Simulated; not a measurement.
# Single-point calculation, with input and output: BH2IO

- system: BH2IO
- method: RKS r2SCAN-D4/def2-TZVPP

The geometry comes from this level: PBE0-D4/def2-TZVP.

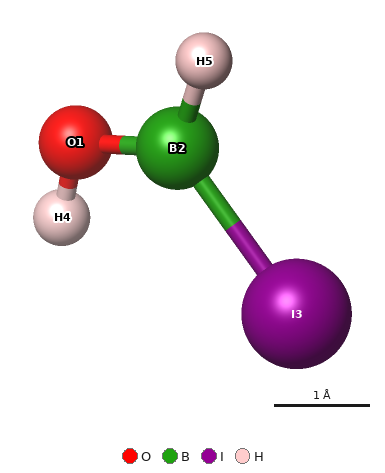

Figure 1. The structure as given in the input (ball-and-stick view, seen at a tilt; atoms are numbered from 1 in the order of the input). Bond lengths as drawn: B–H 1.19 Å, B–I 2.15 Å, B–O 1.34 Å and H–O 0.96 Å.

### Input file
```yaml
crystal:
  periodic: [false, false, false]
  atoms:
    - {symbol: O, position_ang: [-0.522653, -0.941456, -0.295843]}
    - {symbol: B, position_ang: [0.402401, -0.080796, 0.136925]}
    - {symbol: I, position_ang: [0.006514, 2.029866, 0.231281]}
    - {symbol: H, position_ang: [-1.357746, -0.537475, -0.553352]}
    - {symbol: H, position_ang: [1.471485, -0.470137, 0.480989]}
basis:
  gaussian: {orbitals: def2-TZVPP}
hamiltonian: {xc: r2scan, dispersion: d4}
```

Run as:
```bash
dft run in.yaml --threads 2 --pin off --events-out ev --progress --plain --max-ram 4352MiB
```

### The program's output
```
Functional definition: r2SCAN
  name "r2SCAN"
  cite "Furness, Kaplan, Ning, Perdew & Sun, J. Phys. Chem. Lett. 11, 8208 (2020) doi:10.1021/acs.jpclett.0c02405"
  cite "Furness, Kaplan, Ning, Perdew & Sun, J. Phys. Chem. Lett. 11, 9248 (2020) doi:10.1021/acs.jpclett.0c03077"
  parent r2scan
  parameter k0 = 0.174
  parameter k1 = 0.065
  parameter a1 = 4.9479
  exchange = r2scan_x(k0 = k0, k1 = k1, a1 = a1)
  correlation = r2scan_c
805 factors; their error is unknown
mean field evaluation 1: about -10855.9367 eV, gradient 5.6e1 eV
mean field evaluation 2: about -10832.1956 eV, gradient 1.2e2 eV
mean field evaluation 4: about -10861.5110 eV, gradient 1.1e1 eV
mean field evaluation 8: about -10861.8039 eV, gradient 1.8e-1 eV
mean field evaluation 16: about -10861.7925 eV, gradient 1.1e-4 eV
mean field -10861.79245575 eV, -399.1635103613 hartree, gradient 4.1e-5 eV, S^2 0.000000; 0 other end points of the search recorded, 0 dependent functions left out
reference -10861.79246533 eV, -399.1635107134 hartree; 20, 20 occupied and 120, 120 virtual orbitals, 805 factors
Total energy: -10861.81032138 eV, -399.1641669113 hartree
```

### Summary

| quantity | value |
| --- | --- |
| outcome | converged |
| total energy | −10861.8103 eV |
| mean-field energy | −10861.7925 eV |
| dispersion energy | −0.0179 eV |
| SCF solution under orbital rotations | stable |
| hardware | 2 threads of Arm Neoverse V2, 23 GiB of memory available, shared host |
| wall time | 2.4 s (CPU time 4.4 s) |
| peak memory | 0.15 GiB |
